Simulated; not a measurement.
# AlN (P6_3mc): B_i (void), q = −1

How does the lattice of AlN (P6_3mc) respond to B_i (void) at charge −1, and which states lie at the filling edge? The model is a cell of 72 host atoms with 1 B put in.

Calculated with an electronic-structure code; plane-wave PAW DFT, r2SCAN; relaxation and single points of a defect supercell at fixed charge in a uniform background.

**1. The starting structure**

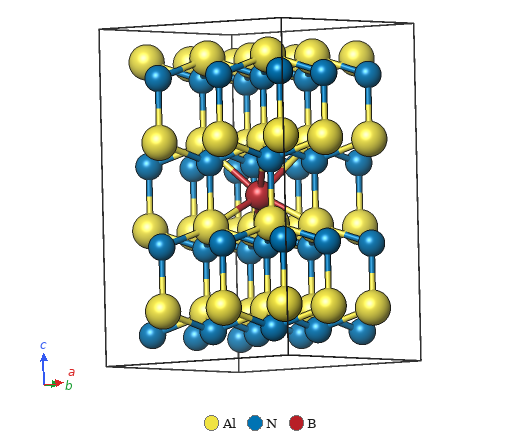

The cell as given, slightly off an axis (aluminium yellow, nitrogen blue, boron red). Bonds to atoms that aren't drawn are left out.

The cell holds 73 atoms: 36 Al, 36 N and 1 B. Its edges and angles: a = 9.320 Å, b = 9.320 Å, c = 9.956 Å, α = 90.0°, β = 90.0°, γ = 120.0°. It derives from AlN (space group P6_3mc). Nearest the centre at fractional (0.667, 0.667, 0.345): B73 at 0.00 Å, Al65 at 2.03 Å, N67 at 2.03 Å, Al41 at 2.03 Å, N43 at 2.03 Å, N35 at 2.03 Å, Al33 at 2.03 Å, Al66 at 2.36 Å. The cell carries charge −1.

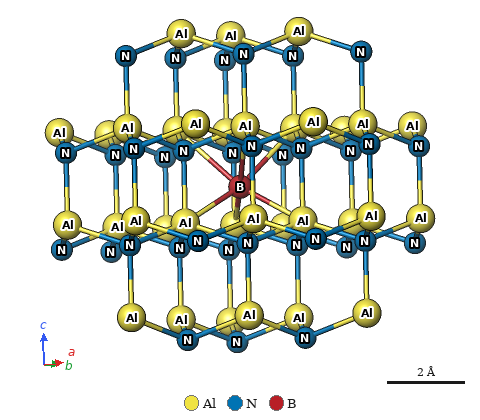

The atoms within 5 Å of the centre.

As a file:

```xyz
73
Lattice="9.3196 0.0000 0.0000 -4.6598 8.0710 0.0000 0.0000 0.0000 9.9565" Properties=species:S:1:pos:R:3 pbc="T T T"
Al    1.5533    0.8968    2.4852
Al    0.0000    1.7936    4.9743
N     1.5533    0.8968    4.3848
N     0.0000    1.7936    1.8957
Al    1.5533    0.8968    7.4634
Al    0.0000    1.7936    9.9525
N     1.5533    0.8968    9.3631
N     0.0000    1.7936    6.8739
Al    0.0000    3.5871    2.4852
Al   -1.5533    4.4839    4.9743
N     0.0000    3.5871    4.3848
N    -1.5533    4.4839    1.8957
Al    0.0000    3.5871    7.4634
Al   -1.5533    4.4839    9.9525
N     0.0000    3.5871    9.3631
N    -1.5533    4.4839    6.8739
Al   -1.5533    6.2774    2.4852
Al   -3.1065    7.1742    4.9743
N    -1.5533    6.2774    4.3848
N    -3.1065    7.1742    1.8957
Al   -1.5533    6.2774    7.4634
Al   -3.1065    7.1742    9.9525
N    -1.5533    6.2774    9.3631
N    -3.1065    7.1742    6.8739
Al    4.6598    0.8968    2.4852
Al    3.1065    1.7936    4.9743
N     4.6598    0.8968    4.3848
N     3.1065    1.7936    1.8957
Al    4.6598    0.8968    7.4634
Al    3.1065    1.7936    9.9525
N     4.6598    0.8968    9.3631
N     3.1065    1.7936    6.8739
Al    3.1065    3.5871    2.4852
Al    1.5533    4.4839    4.9743
N     3.1065    3.5871    4.3848
N     1.5533    4.4839    1.8957
Al    3.1065    3.5871    7.4634
Al    1.5533    4.4839    9.9525
N     3.1065    3.5871    9.3631
N     1.5533    4.4839    6.8739
Al    1.5533    6.2774    2.4852
Al    0.0000    7.1742    4.9743
N     1.5533    6.2774    4.3848
N     0.0000    7.1742    1.8957
Al    1.5533    6.2774    7.4634
Al    0.0000    7.1742    9.9525
N     1.5533    6.2774    9.3631
N     0.0000    7.1742    6.8739
Al    7.7663    0.8968    2.4852
Al    6.2130    1.7936    4.9743
N     7.7663    0.8968    4.3848
N     6.2130    1.7936    1.8957
Al    7.7663    0.8968    7.4634
Al    6.2130    1.7936    9.9525
N     7.7663    0.8968    9.3631
N     6.2130    1.7936    6.8739
Al    6.2130    3.5871    2.4852
Al    4.6598    4.4839    4.9743
N     6.2130    3.5871    4.3848
N     4.6598    4.4839    1.8957
Al    6.2130    3.5871    7.4634
Al    4.6598    4.4839    9.9525
N     6.2130    3.5871    9.3631
N     4.6598    4.4839    6.8739
Al    4.6598    6.2774    2.4852
Al    3.1065    7.1742    4.9743
N     4.6598    6.2774    4.3848
N     3.1065    7.1742    1.8957
Al    4.6598    6.2774    7.4634
Al    3.1065    7.1742    9.9525
N     4.6598    6.2774    9.3631
N     3.1065    7.1742    6.8739
B     3.1065    5.3807    3.4350
```

The host's dielectric constants go in as inputs: (4.49, 4.49, 4.72) for the electrons alone, (8.15, 8.15, 9.65) with the ions, computed on the host (DFPT, PBEsol, on the r2SCAN cell), and a cell off the functional's own equilibrium shifts the ionic part.

The cell's shortest repeat is 9.3 Å.

**2. Relaxing the atoms, r2SCAN**

Each atom starts 0.05 Å or so off its site in a random direction: a symmetric start keeps its symmetry, and would miss off-centre moves and Jahn–Teller distortions. Forces are taken at one point at (¼, ¼, ¼). The cell holds 1 electron more than the neutral one, with a uniform background that keeps it neutral on the whole.

qm1.relax/input.yaml

```yaml
crystal:
  lattice:
    - [3.10652185, 3.0e-08, 0.0]
    - [-1.55326095, 2.69032682, 0.0]
    - [0.0, 0.0, 4.97823886]
  atoms:
    - { symbol: Al, position: [0.66666667, 0.33333333, 0.49920333] }
    - { symbol: Al, position: [0.33333333, 0.66666667, 0.99920333] }
    - { symbol: "N", position: [0.66666667, 0.33333333, 0.88079667] }
    - { symbol: "N", position: [0.33333333, 0.66666667, 0.38079667] }
  supercell: [3, 3, 2]
  defects:
    - { interstitial: { symbol: B, position: [0.666667, 0.666667, 0.345] } }
total_charge: -1
basis:
  ecutwfc: 500
  xc_grid: 2
hamiltonian:
  xc: r2scan
  pseudopotentials: { kind: paw, paw: { folder: soft_1 } }
kpoints:
  mp_grid: { grid: [1, 1, 1], shift: [0.25, 0.25, 0.25] }
scf:
  occupations: { method: fixed }
  max_iter: 60
output:
  forces: true
  charged_corrections: { epsilon: [4.49, 4.49, 4.72], static_epsilon: [8.15, 8.15, 9.65] }
relax:
  f_tol: 0.02
  max_steps: 80
  random_displacement: { amplitude: 0.05, seed: 1222 }
checkpoint:
  write: "../qm1.relax.run"
  compress: false
  write_wavefunctions: true
  write_every: 100000
```

The run is started by

```sh
> dft run input.yaml --threads 4 --pin off --max-ram 7536MiB --backend cpu --events-out ev --progress --plain --runs-dir out
```

Numbers of over 12 decimals in the logs are rounded to 6 here.

The log of the run:

```text
[... repeated set-up lines and file paths are left out, and long positions are rounded to six places ...]
Engine: dft, aarch64-unknown-linux-gnu
Pseudopotentials: kind: paw
Pseudopotential: Al, paw, valence charge 3, recommended cutoff 500 eV (meta_gga), soft_1/Al.paw
Pseudopotential: N, paw, valence charge 5, recommended cutoff 500 eV (meta_gga), soft_1/N.paw
Pseudopotential: B, paw, valence charge 3, recommended cutoff 500 eV (meta_gga), soft_1/B.paw
Functional definition: r2SCAN
  parameter k0 = 0.174
  parameter k1 = 0.065
  parameter a1 = 4.9479
  exchange = r2scan_x(k0 = k0, k1 = k1, a1 = a1)
  correlation = r2scan_c
Crystal: 73 atoms, lattice volume = 748.907 Å³
Basis set: ecut = 500 eV, 18913 PW (Γ), exchange–correlation on 144×144×150 points (8 copies of the dense FFT grid, shifted against one another)
Bands: 219, of which v1, the nominal top of the filled ones, is band 146 counted from 1 (145 counted from 0)
Symmetry: 1 space group operations
k-points: 1
Non-local potential: Al, projectors of the file, l = 0: 2, l = 1: 2, l = 2: 1
Non-local potential: N, projectors of the file, l = 0: 2, l = 1: 2, l = 2: 1
Non-local potential: B, projectors of the file, l = 0: 2, l = 1: 2, l = 2: 1
PAW form: soft (Blöchl's): semilocal exchange-correlation on the pseudo side does not see the compensation charge
PAW frozen core: Al, regenerated for the run's functional (the file was generated under x = pbe(κ = 0.804, μ = 0.219515), c = pbe(β = 0.066725))
PAW frozen core: N, regenerated for the run's functional (the file was generated under x = pbe(κ = 0.804, μ = 0.219515), c = pbe(β = 0.066725))
PAW frozen core: B, regenerated for the run's functional (the file was generated under x = pbe(κ = 0.804, μ = 0.219515), c = pbe(β = 0.066725))
PAW one-centre angular grid: Al, 302 points (default); XC on 160 Gauss nodes
PAW one-centre angular grid: N, 302 points (default); XC on 160 Gauss nodes
PAW one-centre angular grid: B, 302 points (default); XC on 223 of its mesh's 2233 points in the sphere
Initial density: superposition of atomic densities (chi_scale 0.1, normalization cell, long waves kept (reshape's long-wave potential 0.09 eV rms))
Initial wavefunctions: pseudopotential atomic-orbital guess
Functional: x = r2scan, c = r2scan; τ floored in thin density (d = 2e-4 eV/Å³)
SCF iter   1: F=—  HF=-33593.515532 eV  |F-HF|=—  |Δ(HF+E_count)|=         —  Δρ=1.31e-1  dr2=1.65e2  dr2_τ=1.90e1  ethr=3.10e-3  ⟨swp⟩=5.0  Hψ=710  notcnv=0  defer=71
preconditioner: auto → Resta (q_TF=auto, 2.332 Å⁻¹)  ε∞=3.4  [insulator: Δε(μ)=0.124 eV  Ē_g=15.112 eV  n_scr=156 (ndim 8)  ℏωp=23.2 eV  f_vac=0.000  ε∞_Penn≈3.4]
SCF iter   2: F=—  HF=-33554.339336 eV  |F-HF|=—  |Δ(HF+E_count)|=    3.92e1  Δρ=4.64e-2  dr2=1.16e1  dr2_τ=3.44e0  ethr=3.10e-3  ⟨swp⟩=4.0  Hψ=478  notcnv=0  defer=67
SCF iter   3: F=—  HF=-33557.948150 eV  |F-HF|=—  |Δ(HF+E_count)|=    3.61e0  Δρ=2.32e-2  dr2=2.70e0  dr2_τ=1.57e-1  ethr=3.10e-3  ⟨swp⟩=3.0  Hψ=340  notcnv=0  defer=70
SCF iter   4: F=—  HF=-33558.344720 eV  |F-HF|=—  |Δ(HF+E_count)|=   3.97e-1  Δρ=9.02e-3  dr2=1.04e0  dr2_τ=6.00e-2  ethr=9.24e-4  ⟨swp⟩=3.0  Hψ=267  notcnv=0  defer=71
SCF iter   5: F=—  HF=-33558.225644 eV  |F-HF|=—  |Δ(HF+E_count)|=   1.19e-1  Δρ=3.54e-3  dr2=9.27e-2  dr2_τ=7.36e-3  ethr=3.55e-4  ⟨swp⟩=3.0  Hψ=233  notcnv=0  defer=71
SCF iter   6: F=—  HF=-33558.219162 eV  |F-HF|=—  |Δ(HF+E_count)|=   6.48e-3  Δρ=1.01e-3  dr2=5.75e-3  dr2_τ=6.98e-4  ethr=3.17e-5  ⟨swp⟩=3.0  Hψ=266  notcnv=0  defer=71
SCF iter   7: F=—  HF=-33558.219341 eV  |F-HF|=—  |Δ(HF+E_count)|=   1.80e-4  Δρ=3.76e-4  dr2=9.19e-4  dr2_τ=8.54e-5  ethr=1.97e-6  ⟨swp⟩=2.0  Hψ=331  notcnv=0  defer=71
SCF iter   8: F=—  HF=-33558.219568 eV  |F-HF|=—  |Δ(HF+E_count)|=   2.27e-4  Δρ=1.15e-4  dr2=9.67e-5  dr2_τ=1.10e-5  ethr=3.15e-7  ⟨swp⟩=2.0  Hψ=289  notcnv=0  defer=71
SCF iter   9: F=—  HF=-33558.219570 eV  |F-HF|=—  |Δ(HF+E_count)|=   2.39e-6  Δρ=4.24e-5  dr2=1.28e-5  dr2_τ=1.16e-6  ethr=3.31e-8  ⟨swp⟩=2.0  Hψ=289  notcnv=0  defer=71
SCF iter  10: F=-33558.219569 eV  HF=-33558.219570 eV  |F-HF|=1.70e-6  |Δ(HF+E_count)|=   6.11e-8  Δρ=1.77e-5  dr2=2.60e-6  dr2_τ=2.93e-7  ethr=3.42e-9  ⟨swp⟩=4.0  Hψ=516  notcnv=0
SCF 1 converged in 10 iterations: F = -33558.219569 eV  dr2 = 2.60e-6
  greatest PAW one-centre occupation: 0.814 electrons in one spin orbital (limit 2), on the N atom at site 66 (counted from 0), in its partial waves of l = 0
relax step   1: F+E_penalty+E_count = -33558.21956862 eV  Δ(F+E_penalty+E_count) = +0.000e0 eV  max|allowed force component| = 2.980e0 eV/Å  Δτ_max = 0.0000 Å  (10 SCF iters, dr2 threshold 1.00e-5 eV, accepted)
[... the SCF cycles and remarks between the steps are left out from here to the last step ...]
relax step   2: F+E_penalty+E_count = -33560.93406576 eV  Δ(F+E_penalty+E_count) = -2.714e0 eV  max|allowed force component| = 2.033e0 eV/Å  Δτ_max = 0.1307 Å  (7 SCF iters, dr2 threshold 1.00e-4 eV, accepted)
relax step   3: F+E_penalty+E_count = -33562.51568299 eV  Δ(F+E_penalty+E_count) = -1.582e0 eV  max|allowed force component| = 1.265e0 eV/Å  Δτ_max = 0.1975 Å  (6 SCF iters, dr2 threshold 1.00e-4 eV, accepted)
relax step   4: F+E_penalty+E_count = -33562.84809015 eV  Δ(F+E_penalty+E_count) = -3.324e-1 eV  max|allowed force component| = 1.414e0 eV/Å  Δτ_max = 0.0990 Å  (6 SCF iters, dr2 threshold 1.00e-4 eV, accepted)
relax step   5: F+E_penalty+E_count = -33563.40791974 eV  Δ(F+E_penalty+E_count) = -5.598e-1 eV  max|allowed force component| = 1.131e0 eV/Å  Δτ_max = 0.1950 Å  (6 SCF iters, dr2 threshold 1.00e-4 eV, accepted)
relax step   6: F+E_penalty+E_count = -33563.47124027 eV  Δ(F+E_penalty+E_count) = -6.332e-2 eV  max|allowed force component| = 2.126e0 eV/Å  Δτ_max = 0.1950 Å  (6 SCF iters, dr2 threshold 1.00e-4 eV, accepted)
relax step   7: F+E_penalty+E_count = -33563.90119279 eV  Δ(F+E_penalty+E_count) = -4.300e-1 eV  max|allowed force component| = 1.001e0 eV/Å  Δτ_max = 0.2000 Å  (6 SCF iters, dr2 threshold 1.00e-4 eV, accepted)
relax step   8: F+E_penalty+E_count = -33564.02917424 eV  Δ(F+E_penalty+E_count) = -1.280e-1 eV  max|allowed force component| = 1.002e0 eV/Å  Δτ_max = 0.2000 Å  (6 SCF iters, dr2 threshold 1.00e-4 eV, accepted)
relax step   9: F+E_penalty+E_count = -33564.19764148 eV  Δ(F+E_penalty+E_count) = -1.685e-1 eV  max|allowed force component| = 6.338e-1 eV/Å  Δτ_max = 0.0984 Å  (5 SCF iters, dr2 threshold 1.00e-4 eV, accepted)
relax step  10: F+E_penalty+E_count = -33564.31790330 eV  Δ(F+E_penalty+E_count) = -1.203e-1 eV  max|allowed force component| = 9.609e-1 eV/Å  Δτ_max = 0.1911 Å  (6 SCF iters, dr2 threshold 1.00e-4 eV, accepted)
[...]
relax step  16: F+E_penalty+E_count = -33565.32284780 eV  Δ(F+E_penalty+E_count) = -1.691e-1 eV  max|allowed force component| = 3.976e-1 eV/Å  Δτ_max = 0.2000 Å  (6 SCF iters, dr2 threshold 1.00e-4 eV, accepted)
relax step  17: F+E_penalty+E_count = -33565.44080587 eV  Δ(F+E_penalty+E_count) = -1.180e-1 eV  max|allowed force component| = 4.815e-1 eV/Å  Δτ_max = 0.1951 Å  (6 SCF iters, dr2 threshold 9.75e-5 eV, accepted)
relax step  18: F+E_penalty+E_count = -33565.52616188 eV  Δ(F+E_penalty+E_count) = -8.536e-2 eV  max|allowed force component| = 8.664e-1 eV/Å  Δτ_max = 0.2000 Å  (6 SCF iters, dr2 threshold 1.00e-4 eV, accepted)
relax step  19: F+E_penalty+E_count = -33565.58106728 eV  Δ(F+E_penalty+E_count) = -5.491e-2 eV  max|allowed force component| = 2.819e-1 eV/Å  Δτ_max = 0.0916 Å  (5 SCF iters, dr2 threshold 1.00e-4 eV, accepted)
relax step  20: F+E_penalty+E_count = -33565.62024340 eV  Δ(F+E_penalty+E_count) = -3.918e-2 eV  max|allowed force component| = 2.083e-1 eV/Å  Δτ_max = 0.1275 Å  (6 SCF iters, dr2 threshold 8.42e-6 eV, accepted)
relax step  21: F+E_penalty+E_count = -33565.63488121 eV  Δ(F+E_penalty+E_count) = -1.464e-2 eV  max|allowed force component| = 1.653e-1 eV/Å  Δτ_max = 0.0288 Å  (5 SCF iters, dr2 threshold 4.59e-6 eV, accepted)
relax step  22: F+E_penalty+E_count = -33565.63813567 eV  Δ(F+E_penalty+E_count) = -3.254e-3 eV  max|allowed force component| = 4.803e-2 eV/Å  Δτ_max = 0.0114 Å  (4 SCF iters, dr2 threshold 1.49e-5 eV, accepted)
relax step  23: F+E_penalty+E_count = -33565.63679602 eV  Δ(F+E_penalty+E_count) = +1.340e-3 eV  max|allowed force component| = 1.003e-1 eV/Å  Δτ_max = 0.0113 Å  (6 SCF iters, rejected (line search))
SCF iter   1: F=—  HF=-33565.640010 eV  |F-HF|=—  |Δ(HF+E_count)|=         —  Δρ=6.60e-4  dr2=3.71e-3  dr2_τ=4.91e-3  ethr=1.24e-5  ⟨swp⟩=5.0  Hψ=428  notcnv=0  defer=71
SCF iter   2: F=—  HF=-33565.639382 eV  |F-HF|=—  |Δ(HF+E_count)|=   6.28e-4  Δρ=3.30e-4  dr2=7.58e-4  dr2_τ=1.28e-5  ethr=1.27e-6  ⟨swp⟩=2.0  Hψ=230  notcnv=0  defer=71
SCF iter   3: F=—  HF=-33565.639272 eV  |F-HF|=—  |Δ(HF+E_count)|=   1.10e-4  Δρ=7.45e-5  dr2=3.38e-5  dr2_τ=5.79e-6  ethr=2.60e-7  ⟨swp⟩=2.0  Hψ=300  notcnv=0  defer=66
SCF iter   4: F=—  HF=-33565.638753 eV  |F-HF|=—  |Δ(HF+E_count)|=   5.19e-4  Δρ=2.50e-5  dr2=3.46e-6  dr2_τ=5.24e-7  ethr=1.16e-8  ⟨swp⟩=2.0  Hψ=287  notcnv=0  defer=66
SCF iter   5: F=—  HF=-33565.638754 eV  |F-HF|=—  |Δ(HF+E_count)|=   1.12e-6  Δρ=6.94e-6  dr2=2.77e-7  dr2_τ=3.33e-8  ethr=1.19e-9  ⟨swp⟩=2.0  Hψ=296  notcnv=0  defer=66
SCF iter   6: F=-33565.638754 eV  HF=-33565.638754 eV  |F-HF|=2.03e-9  |Δ(HF+E_count)|=   1.35e-7  Δρ=1.39e-6  dr2=1.10e-8  dr2_τ=1.15e-9  ethr=3.42e-11  ⟨swp⟩=4.0  Hψ=517  notcnv=0
SCF 24 converged in 6 iterations: F = -33565.638754 eV  dr2 = 1.10e-8
relax step  24: F+E_penalty+E_count = -33565.63875402 eV  Δ(F+E_penalty+E_count) = -6.183e-4 eV  max|allowed force component| = 1.276e-2 eV/Å  Δτ_max = 0.0038 Å  (6 SCF iters, accepted)
NSCF: frozen V_eff on 1 k-points
the band table was solved once a step of the walk had ended and its energy, with any forces and stress, was formed, with the checks that follow a solve (1174 applications of the Hamiltonian). They found nothing against the state; [...]
iter 1 solved again at ethr=3.78e-12 eV; its pass at ethr=3.10e-3 eV (dr2=1.10e-8 eV) is discarded
SCF iter   1: F=—  HF=-33565.638754 eV  |F-HF|=—  |Δ(HF+E_count)|=         —  Δρ=1.39e-6  dr2=1.10e-8  dr2_τ=1.15e-9  ethr=3.78e-12  ⟨swp⟩=1.0  Hψ=608  notcnv=0
SCF iter   2: F=-33565.638754 eV  HF=-33565.638754 eV  |F-HF|=2.34e-9  |Δ(HF+E_count)|=   2.71e-9  Δρ=7.01e-7  dr2=2.66e-9  dr2_τ=2.01e-10  ethr=3.76e-12  ⟨swp⟩=3.0  Hψ=479  notcnv=0
SCF 25 converged in 2 iterations: F = -33565.638754 eV  dr2 = 2.66e-9
NSCF: frozen V_eff on 1 k-points
the band table was solved once a step of the walk had ended and its energy, with any forces and stress, was formed, with the checks that follow a solve (789 applications of the Hamiltonian). They found nothing against the state; [...]
SCF converged after 2 iterations
Free energy (F): -33565.638754 eV
Harris-Foulkes:  -33565.638754 eV  (|F-HF|=2.34e-9)
Internal energy: -33565.638754 eV  (E = F + TS)
E sigma→0 (E₀):  -33565.638754 eV
Fermi energy:    10.430745 eV
--- Per-component energies (eV) ---
  E_band       = 450.289429
  E_kinetic    = 5770.067376
  E_local      = -7656.409135  (includes V_loc(G=0)·N_el)
  E_nonlocal   = 1587.782320
  E_hartree    = 2861.325075
  E_xc         = -3515.622022
  E_vxc        = -4309.189097  (∫ρ·V_xc dr)
  E_paw        = -21864.080719  (= ΣΔE_a)
  E_vpaw       = -894.033505  (= ΣTr[D̂ρ^β])
  E_aug_tail   = 0.000317  (compensation charges beyond the density's cutoff)
  E_vtau       = 229.421104  (kinetic-family band-sum trace: ∫τ·v_τ [+ j·A + Jᵃ·Aᵃ] dr)
  E_ewald      = -10745.455300
  E_core_change = -3.246667  (= ΣΔE_core)
  E_smearing   = -0.000000  (= −TS)
  E_closure    = 0.000000  (closes the sum)
  E_deformation_potential = -17.422895  (in the stress; not in F)
  Σ components = -33565.638754   (vs F -33565.638754, Δ=0.00e0)
--- Forces (eV/Å), atoms counted from 1 ---
  atom   1  Al     0.00019423     0.00012727    -0.00126509
  atom   2  Al    -0.00226290    -0.00084239     0.00344241
  [... 30 atoms left out ...]
  atom  33  Al     0.00160004     0.00219494     0.00253528
  [... 1 atom left out ...]
  atom  35  N      0.00175878    -0.00016446     0.00131352
  [... 5 atoms left out ...]
  atom  41  Al     0.00210055     0.00157412    -0.00670602
  [... 1 atom left out ...]
  atom  43  N     -0.00283231    -0.00459429     0.01132228
  [... 16 atoms left out ...]
  atom  60  N     -0.00198815    -0.00464175    -0.00100339
  [... 4 atoms left out ...]
  atom  65  Al    -0.00606765    -0.00262642    -0.00416402
  atom  66  Al    -0.00475176    -0.00048747    -0.00041773
  atom  67  N     -0.00470570     0.00002057    -0.00145536
  atom  68  N      0.00995227     0.00089610    -0.00920966
  [... 4 atoms left out ...]
  atom  73  B      0.01273699     0.00290485     0.00510941
  max |Σ_I F_I| component: 3.42e-3 eV/Å
--- Charged-cell corrections in eV (Makov–Payne, q = -1.000 e, ε = [8.150, 8.150, 9.650]) ---
  F (periodic)     = -33565.638754  (uncorrected; the corrections below are reported, never added to it)
  E_corr1          = +0.262777  (monopole, q²α_M/2ε̄L, of the cell on which ε is isotropic)
  F Makov-Payne    = -33565.375977  (F + E_corr1; no measured alignment; for a localised charge, not one spread in a band: unchecked)
  no potential alignment in this run, which stands beside a crystal: run the host's input off dft write-host-input, and read the two finished runs by dft place-levels (neither reads a slab, a wire or a sheet, whose cell leaves a vacuum)
--- Band table (eV) ---
  k-point 0: bands = ["-8.9485", "-8.6384", "-8.4588", "-8.3008", [... 211 left out ...] "18.0427", "18.1883", "18.4496", "18.5111"]
--- Relaxed structure (24 steps of the walk, 23 accepted, 0 SCFs on fresh bases) ---
  F+E_penalty+E_count = -33565.63875402 eV   max|allowed force component| = 1.276e-2 eV/Å
  atoms:
    - { symbol: Al, position: [0.224643, 0.109950, 0.248667] }
    - { symbol: Al, position: [0.116588, 0.223445, 0.498421] }
    [... 30 atoms left out ...]
    - { symbol: Al, position: [0.556843, 0.445697, 0.246595] }
    [... 1 atom left out ...]
    - { symbol: N, position: [0.557245, 0.446422, 0.439197] }
    [... 5 atoms left out ...]
    - { symbol: Al, position: [0.553075, 0.772233, 0.220444] }
    [... 1 atom left out ...]
    - { symbol: N, position: [0.499067, 0.747986, 0.538430] }
    [... 16 atoms left out ...]
    - { symbol: N, position: [0.780907, 0.554586, 0.190332] }
    [... 4 atoms left out ...]
    - { symbol: Al, position: [0.890400, 0.778728, 0.246613] }
    - { symbol: Al, position: [0.809163, 0.903084, 0.499316] }
    - { symbol: N, position: [0.902265, 0.777475, 0.437098] }
    - { symbol: N, position: [0.784642, 0.889499, 0.175097] }
    [... 4 atoms left out ...]
    - { symbol: B, position: [0.586763, 0.789838, 0.416953] }
```

It took 4.5 min on 4 threads of Arm Neoverse V1, shared host; peak memory 1.6 GiB.

(Continued in part 2 of 2.)

[Logs are printed without paths, hosts, clocks, repeated set-up lines and the standing remarks that a program may print on its own settings, such as how far it seeks lower states.]

[Hosts, paths, dates, database ids (printed as entryN), source tags and the programs' standing remarks are cut or masked in the printed files.]

[A defect's name tells the site on which it was built; relaxed atoms can leave that site.]

[For some hosts the program warned that the k-mesh of the response run may be too coarse for force constants and the static dielectric constant; such warnings are not shown here.]
